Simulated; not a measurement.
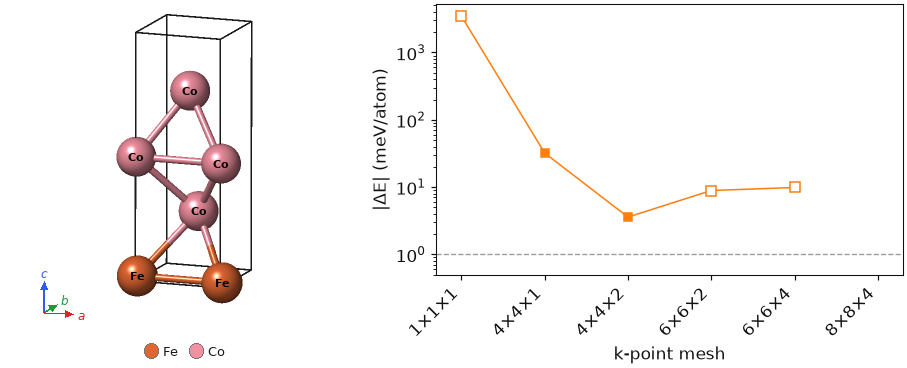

Beside the plot: the structure.

Scan of the k-point mesh.
The run: FeCo₃ (P1, 4 atoms in the cell), by DFT PBEsol, scalar-relativistic, plane waves, PAW; cutoff 420 eV, Gaussian smearing of 0.1 eV, collinear spins.
ΔE is the free energy less its value at the densest setting, 8×8×4.
Dashed lines or grey bands mark the tolerance: 1 meV/atom.
On logarithmic panels, open markers lie below the reference value and filled ones above.
The atoms sit off their equilibrium sites.

Question: What is enough for the free energy to 1 meV/atom?

Answer: The free energy at the last setting but one, 6×6×4, is still more than 1 meV/atom from the densest setting's value, so the scan doesn't show it converged. It is off by 3500 meV/atom at 1×1×1, 3.6 meV/atom at 4×4×2 and 9.8 meV/atom at 6×6×4 (on both sides of it). The system is metallic at this level, and the Fermi surface makes the k-point sum converge slowly and unevenly.

Run times: 6 timed runs behind this (PBEsol single point; inputs of 4 atoms) needed 2.5 to 71 s of wall time each (median 16 s), on one thread of Intel Xeon 6975P-C (Granite Rapids). The hosts were shared, so the times are rough. The program was a development build.
